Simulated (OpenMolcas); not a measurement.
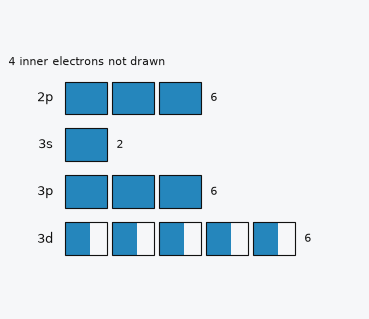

Figure 1. The outer shells of the leading configuration of the lowest level: a box for each of the 2l + 1 orbitals, shaded by the share of the shell that is filled, with the electron count at the right.

**Multiconfigurational calculation for Co³⁺ (part 1 of 2)**

- system: Co³⁺, among 6 point charges of −2 e at 1.9 Å, octahedron (Oh), whose field is part of the energies.
- method: state-averaged CASSCF, active space 6 electrons in the shell 3d, basis ANO-RCC-VTZP, DKH2 scalar Hamiltonian, spin-orbit coupling by RASSI with atomic mean-field integrals (OpenMolcas)

Output (extracts):
```
--- SEWARD ---
Basis set label: CO.ANO-RCC...6S5P3D2F1G.

      Electronic valence basis set:
      ------------------
      Associated Effective Charge  27.000000 au
      Associated Actual Charge     27.000000 au
      Nuclear Model: Point charge

      Shell  nPrim  nBasis  Cartesian Spherical Contaminant
         s      21       6        X
         p      15       5        X
         d      10       3                 X
         f       6       2                 X
         g       4       1                 X
                  Relativistic Douglas-Kroll-Hess integrals:
                    - DKH order of Hamiltonian: 2
                    - DKH order of Properties : 0
                  Atomic mean-field integrals
--- RASSCF ---
Wave function specifications:
      -----------------------------

      Number of closed shell electrons          18
      Number of electrons in active shells       6
      Max number of holes in RAS1 space          0
      Max nr of electrons in RAS3 space          0
      Number of inactive orbitals                9
      Number of active orbitals                  5
      Number of secondary orbitals              45
      Spin quantum number                      2.0
      State symmetry                             1
Orbital specifications:
      -----------------------

      Symmetry species                           1   2
                                                ag  au
      Frozen orbitals                            0   0
      Inactive orbitals                          3   6
      Active orbitals                            5   0
      RAS1 orbitals                              0   0
      RAS2 orbitals                              5   0
      RAS3 orbitals                              0   0
      Secondary orbitals                        22  23
      Deleted orbitals                           0   0
      Number of basis functions                 30  29
      Number of CSFs                             5
      Number of root(s) required                 5
      Iter CI   SX   CI       RASSCF       Energy    max ROT     max BLB   max BLB  Level Ln srch  Step   QN
          iter iter root      energy       change     param      element    value   shift minimum  type update
 Nr of preliminary CI iterations:   1
      Total energies have been shifted. Add                -1000.00 au
        1   1    9    0  -399.54774789    0.00E+00   1.75E-01*   8  16 1  5.08E-01*  0.00   0.00    SX    NO
        2   1   12    0  -399.81247000   -2.65E-01*  6.40E-02    4  10 2  3.59E-01*  0.30   0.00    SX    NO
        3   1   11    0  -399.86041445   -4.79E-02*  4.42E-02    6  12 2 -1.43E-01*  0.05   0.00    SX    NO
        4   1   11    0  -399.86967957   -9.27E-03* -2.98E-02    4  10 2  9.93E-02*  0.19   0.00    SX    NO
        5   1   11    0  -399.87434550   -4.67E-03*  1.11E-02    4  10 2 -6.11E-02*  0.10   0.62    QN   YES
        6   1   10    0  -399.87711284   -2.77E-03*  9.39E-04    6  12 2 -1.86E-03*  0.14   1.02    QN   YES
        7   1    7    0  -399.87711492   -2.08E-06* -3.49E-04    4  17 1  1.77E-04*  0.14   0.84    QN   YES
        8   1    7    0  -399.87711509   -1.71E-07*  2.81E-05    6  12 2  3.75E-05   0.14   0.92    QN   YES
        9   1    5    0  -399.87711510   -3.14E-09  -3.76E-06    5  11 2 -6.13E-06   0.14   0.97    QN   YES
      Convergence after  9 iterations
       10   1    5    0  -399.87711510   -4.21E-11  -3.76E-06    6  19 1 -7.71E-07   0.14   0.97    QN   YES
      Natural orbitals and occupation numbers for root  1
      sym 1:   1.000000   1.000000   1.000000   2.000000   1.000000
      Natural orbitals and occupation numbers for root  2
      sym 1:   1.000000   2.000000   1.000000   1.000000   1.000000
      Natural orbitals and occupation numbers for root  3
      sym 1:   2.000000   1.000000   1.000000   1.000000   1.000000
::    RASSCF root number  1 Total energy:  -1399.88581132
::    RASSCF root number  2 Total energy:  -1399.88581132
::    RASSCF root number  3 Total energy:  -1399.88581132
::    RASSCF root number  4 Total energy:  -1399.86407077
::    RASSCF root number  5 Total energy:  -1399.86407077
--- RASSCF ---
Wave function specifications:
      -----------------------------

      Number of closed shell electrons          18
      Number of electrons in active shells       6
      Max number of holes in RAS1 space          0
      Max nr of electrons in RAS3 space          0
      Number of inactive orbitals                9
      Number of active orbitals                  5
      Number of secondary orbitals              45
      Spin quantum number                      1.0
      State symmetry                             1
Orbital specifications:
      -----------------------

      Symmetry species                           1   2
                                                ag  au
      Frozen orbitals                            0   0
      Inactive orbitals                          3   6
      Active orbitals                            5   0
      RAS1 orbitals                              0   0
      RAS2 orbitals                              5   0
      RAS3 orbitals                              0   0
      Secondary orbitals                        22  23
      Deleted orbitals                           0   0
      Number of basis functions                 30  29
      Number of CSFs                            45
      Number of root(s) required                45
      Iter CI   SX   CI       RASSCF       Energy    max ROT     max BLB   max BLB  Level Ln srch  Step   QN
          iter iter root      energy       change     param      element    value   shift minimum  type update
 Nr of preliminary CI iterations:   1
      Total energies have been shifted. Add                -1000.00 au
        1   1    9    0  -399.69816178    0.00E+00   1.04E-02    8  16 1 -2.16E-02*  0.13   0.00    SX    NO
        2   1   11    0  -399.69877731   -6.16E-04*  4.85E-03    4  10 2 -2.03E-02*  0.11   0.00    SX    NO
        3   1   11    0  -399.69889845   -1.21E-04* -3.60E-03    4  10 2  1.00E-02*  0.13   0.00    SX    NO
        4   1   11    0  -399.69894928   -5.08E-05* -2.32E-03    4  10 2 -7.26E-03*  0.12   0.00    SX    NO
        5   1   10    0  -399.69897107   -2.18E-05* -9.25E-04    4  10 2  4.72E-03*  0.12   0.60    LS   YES
        6   1    7    0  -399.69898854   -1.75E-05*  1.55E-05    4  10 2 -5.28E-05   0.12   1.00    QN   YES
        7   1    5    0  -399.69898855   -3.92E-09  -3.70E-06    4  10 2 -1.23E-05   0.12   1.18    QN   YES
      Convergence after  7 iterations
        8   1    5    0  -399.69898855   -1.32E-10  -3.70E-06    7  20 1 -5.26E-07   0.12   1.18    QN   YES
      Natural orbitals and occupation numbers for root  1
      sym 1:   1.261450   1.667596   0.390979   1.822384   0.857591
      Natural orbitals and occupation numbers for root  2
      sym 1:   1.815799   1.806990   1.036006   1.122188   0.219017
      Natural orbitals and occupation numbers for root  3
      sym 1:   1.659039   1.270542   0.400971   1.822320   0.847128
::    RASSCF root number  1 Total energy:  -1399.77768315
::    RASSCF root number  2 Total energy:  -1399.77768315
::    RASSCF root number  3 Total energy:  -1399.77768315
::    RASSCF root number  4 Total energy:  -1399.77011173
::    RASSCF root number  5 Total energy:  -1399.77011173
::    RASSCF root number  6 Total energy:  -1399.77011173
::    RASSCF root number  7 Total energy:  -1399.76298273
::    RASSCF root number  8 Total energy:  -1399.76298273
::    RASSCF root number  9 Total energy:  -1399.76298273
::    RASSCF root number 10 Total energy:  -1399.75591047
::    RASSCF root number 11 Total energy:  -1399.75591046
::    RASSCF root number 12 Total energy:  -1399.74934402
::    RASSCF root number 13 Total energy:  -1399.74934402
::    RASSCF root number 14 Total energy:  -1399.74934402
::    RASSCF root number 15 Total energy:  -1399.74590244
::    RASSCF root number 16 Total energy:  -1399.74590244
::    RASSCF root number 17 Total energy:  -1399.74590244
::    RASSCF root number 18 Total energy:  -1399.73754123
::    RASSCF root number 19 Total energy:  -1399.73671616
::    RASSCF root number 20 Total energy:  -1399.73671616
::    RASSCF root number 21 Total energy:  -1399.73671616
::    RASSCF root number 22 Total energy:  -1399.73531473
::    RASSCF root number 23 Total energy:  -1399.73531473
::    RASSCF root number 24 Total energy:  -1399.73531473
::    RASSCF root number 25 Total energy:  -1399.72791049
::    RASSCF root number 26 Total energy:  -1399.72791049
::    RASSCF root number 27 Total energy:  -1399.71943797
::    RASSCF root number 28 Total energy:  -1399.71593552
::    RASSCF root number 29 Total energy:  -1399.71593552
::    RASSCF root number 30 Total energy:  -1399.71593552
--- RASSCF ---
Wave function specifications:
      -----------------------------

      Number of closed shell electrons          18
      Number of electrons in active shells       6
      Max number of holes in RAS1 space          0
      Max nr of electrons in RAS3 space          0
      Number of inactive orbitals                9
      Number of active orbitals                  5
      Number of secondary orbitals              45
      Spin quantum number                      0.0
      State symmetry                             1
Orbital specifications:
      -----------------------

      Symmetry species                           1   2
                                                ag  au
      Frozen orbitals                            0   0
      Inactive orbitals                          3   6
      Active orbitals                            5   0
      RAS1 orbitals                              0   0
      RAS2 orbitals                              5   0
      RAS3 orbitals                              0   0
      Secondary orbitals                        22  23
      Deleted orbitals                           0   0
      Number of basis functions                 30  29
      Number of CSFs                            50
      Number of root(s) required                50
      Iter CI   SX   CI       RASSCF       Energy    max ROT     max BLB   max BLB  Level Ln srch  Step   QN
          iter iter root      energy       change     param      element    value   shift minimum  type update
 Nr of preliminary CI iterations:   1
      Total energies have been shifted. Add                -1000.00 au
        1   1    9    0  -399.61033754    0.00E+00  -5.09E-03    8  16 1 -1.02E-02*  0.12   0.00    SX    NO
        2   1   11    0  -399.61048773   -1.50E-04*  2.40E-03    6  11 2 -1.01E-02*  0.11   0.00    SX    NO
        3   1   10    0  -399.61051869   -3.10E-05* -1.77E-03    6  11 2  5.15E-03*  0.11   0.00    SX    NO
        4   1   10    0  -399.61053195   -1.33E-05*  1.16E-03    6  11 2 -3.76E-03*  0.11   0.00    SX    NO
        5   1   10    0  -399.61053788   -5.92E-06*  4.66E-04    6  11 2  2.48E-03*  0.11   0.60    LS   YES
        6   1    7    0  -399.61054285   -4.98E-06*  4.73E-06    6  11 2 -2.64E-05   0.11   1.00    QN   YES
        7   1    4    0  -399.61054286   -7.59E-10  -6.78E-07    6  11 2 -5.57E-06   0.11   1.21    QN   YES
      Convergence after  7 iterations
        8   1    4    0  -399.61054286   -2.66E-11  -6.78E-07    6  14 2  1.14E-07   0.11   1.21    QN   YES
      Natural orbitals and occupation numbers for root  1
      sym 1:   1.900231   1.900231   0.149654   1.900231   0.149654
      Natural orbitals and occupation numbers for root  2
      sym 1:   1.302950   1.931665   0.412488   1.632387   0.720510
      Natural orbitals and occupation numbers for root  3
      sym 1:   1.860508   1.073487   0.932349   1.932972   0.200684
::    RASSCF root number  1 Total energy:  -1399.73496196
::    RASSCF root number  2 Total energy:  -1399.72324199
::    RASSCF root number  3 Total energy:  -1399.72324199
::    RASSCF root number  4 Total energy:  -1399.72324199
::    RASSCF root number  5 Total energy:  -1399.71179257
::    RASSCF root number  6 Total energy:  -1399.71179257
::    RASSCF root number  7 Total energy:  -1399.71179257
::    RASSCF root number  8 Total energy:  -1399.70271935
::    RASSCF root number  9 Total energy:  -1399.70271935
::    RASSCF root number 10 Total energy:  -1399.69903102
::    RASSCF root number 11 Total energy:  -1399.69634484
::    RASSCF root number 12 Total energy:  -1399.69554978
::    RASSCF root number 13 Total energy:  -1399.69554978
::    RASSCF root number 14 Total energy:  -1399.69554978
::    RASSCF root number 15 Total energy:  -1399.69358541
::    RASSCF root number 16 Total energy:  -1399.69358541
::    RASSCF root number 17 Total energy:  -1399.69358541
::    RASSCF root number 18 Total energy:  -1399.68509275
::    RASSCF root number 19 Total energy:  -1399.68509275
::    RASSCF root number 20 Total energy:  -1399.67791123
::    RASSCF root number 21 Total energy:  -1399.67791123
::    RASSCF root number 22 Total energy:  -1399.67791123
::    RASSCF root number 23 Total energy:  -1399.65703910
::    RASSCF root number 24 Total energy:  -1399.65557390
::    RASSCF root number 25 Total energy:  -1399.65557390
::    RASSCF root number 26 Total energy:  -1399.65557390
::    RASSCF root number 27 Total energy:  -1399.63655632
::    RASSCF root number 28 Total energy:  -1399.63655632
::    RASSCF root number 29 Total energy:  -1399.61505268
::    RASSCF root number 30 Total energy:  -1399.61069961
--- RASSI ---
SPIN-FREE ENERGIES:
  (Shifted by EMIN (a.u.) =      -1399.8858113176)

 SF State       Relative EMIN(au)   Rel lowest level(eV)    D:o, cm**(-1)      L_eff

     1             0.0000000000        0.0000000000              0.0000         2.0
     2             0.0000000000        0.0000000000              0.0000         2.0
     3             0.0000000000        0.0000000000              0.0000         2.0
     4             0.0217405506        0.5915905202           4771.4993         2.0
     5             0.0217405506        0.5915905202           4771.4993         2.0
     6             0.1081281668        2.9423173115          23731.3896         4.4
     7             0.1081281668        2.9423173115          23731.3896         4.4
     8             0.1081281668        2.9423173115          23731.3896         4.4
     9             0.1156995883        3.1483461853          25393.1245         4.8
    10             0.1156995883        3.1483461853          25393.1245         4.8
    11             0.1156995883        3.1483461853          25393.1245         4.8
    12             0.1228285847        3.3423360601          26957.7583         4.4
    13             0.1228285847        3.3423360601          26957.7583         4.4
    14             0.1228285847        3.3423360601          26957.7583         4.4
    15             0.1299008526        3.5347822728          28509.9417         4.9
    16             0.1299008526        3.5347822728          28509.9417         4.9
    17             0.1364672999        3.7134644068          29951.1103         2.8
    18             0.1364672999        3.7134644068          29951.1103         2.8
    19             0.1364672999        3.7134644068          29951.1103         2.8
    20             0.1399088762        3.8071144688          30706.4490         3.8
    21             0.1399088762        3.8071144688          30706.4490         3.8
    22             0.1399088762        3.8071144688          30706.4490         3.8
    23             0.1482700905        4.0346347016          32541.5235         3.0
    24             0.1490951542        4.0570858290          32722.6040         3.9
    25             0.1490951542        4.0570858290          32722.6040         3.9
    26             0.1490951542        4.0570858290          32722.6040         3.9
    27             0.1504965917        4.0952208863          33030.1840         3.5
    28             0.1504965917        4.0952208863          33030.1840         3.5
    29             0.1504965917        4.0952208863          33030.1840         3.5
    51             0.1508493563        4.1048200990          33107.6069         5.1
    31             0.1579008229        4.2967002816          34655.2249         4.1
    30             0.1579008229        4.2967002816          34655.2249         4.1
    52             0.1625693317        4.4237368764          35679.8441         5.5
    53             0.1625693317        4.4237368764          35679.8441         5.5
    54             0.1625693317        4.4237368764          35679.8441         5.5
    32             0.1663733479        4.5272494296          36514.7292         4.0
    33             0.1698757931        4.6225558210          37283.4271         3.6
    34             0.1698757931        4.6225558210          37283.4271         3.6
    35             0.1698757931        4.6225558210          37283.4271         3.6
    55             0.1740187485        4.7352913801          38192.7007         5.9
Eigenvalues of complex Hamiltonian:
   -----------------------------------
  (Shifted by EMIN (a.u.) =      -1399.8858113176)

 SO State       Relative EMIN(au)   Rel lowest level(eV)    D:o, cm**(-1)     J-value

     1            -0.0023852086        0.0000000000              0.0000         2.9
     2            -0.0023852086        0.0000000000              0.0000         3.2
     3            -0.0023852086        0.0000000000              0.0000         3.1
     4            -0.0011920467        0.0324675914            261.8688         2.6
     5            -0.0011920467        0.0324675914            261.8688         2.9
     6            -0.0010415937        0.0365616245            294.8894         2.3
     7            -0.0010415937        0.0365616245            294.8894         2.9
     8            -0.0010415937        0.0365616245            294.8894         2.9
     9             0.0005169578        0.0789719708            636.9519         2.3
    10             0.0009161060        0.0898333482            724.5548         2.0
    11             0.0009161060        0.0898333482            724.5548         2.2
    12             0.0009161060        0.0898333482            724.5548         2.0
    13             0.0011750345        0.0968791502            781.3830         1.6
    14             0.0011750345        0.0968791502            781.3830         2.0
    15             0.0011750345        0.0968791502            781.3830         2.0
    16             0.0216033842        0.6527628661           5264.8876         2.4
    17             0.0217027225        0.6554659967           5286.6898         2.3
    18             0.0217027225        0.6554659967           5286.6898         2.3
    19             0.0217027225        0.6554659967           5286.6898         2.2
    20             0.0217999968        0.6581129655           5308.0390         2.1
    21             0.0217999968        0.6581129655           5308.0390         2.3
    22             0.0219171600        0.6613011407           5333.7534         1.5
    23             0.0219171600        0.6613011407           5333.7534         2.3
    24             0.0219171600        0.6613011407           5333.7534         2.3
    25             0.0220320831        0.6644283572           5358.9761         2.0
    26             0.1066033855        2.9657307303          23920.2315         3.2
    27             0.1066033855        2.9657307312          23920.2315         4.7
    28             0.1068233940        2.9717174676          23968.5178         4.4
    29             0.1068233940        2.9717174667          23968.5178         3.0
    30             0.1068233940        2.9717174673          23968.5178         4.3
    31             0.1086473076        3.0213486842          24368.8206         3.3
    32             0.1088757566        3.0275650986          24418.9593         3.4
    33             0.1088757565        3.0275650976          24418.9593         3.6
    34             0.1088757566        3.0275650978          24418.9593         3.6
    35             0.1145369479        3.1816139616          25661.4472         4.6
    36             0.1150351055        3.1951695213          25770.7802         4.3
    37             0.1150351055        3.1951695213          25770.7802         4.5
    38             0.1150351055        3.1951695220          25770.7802         4.0
    39             0.1155291539        3.2086132623          25879.2112         3.7
    40             0.1155291539        3.2086132625          25879.2112         3.5
```

(Continued in part 2.) Outcome of the run: converged.

Run time: the OpenMolcas run behind this needed 17 s of wall time on one thread (processor not recorded).
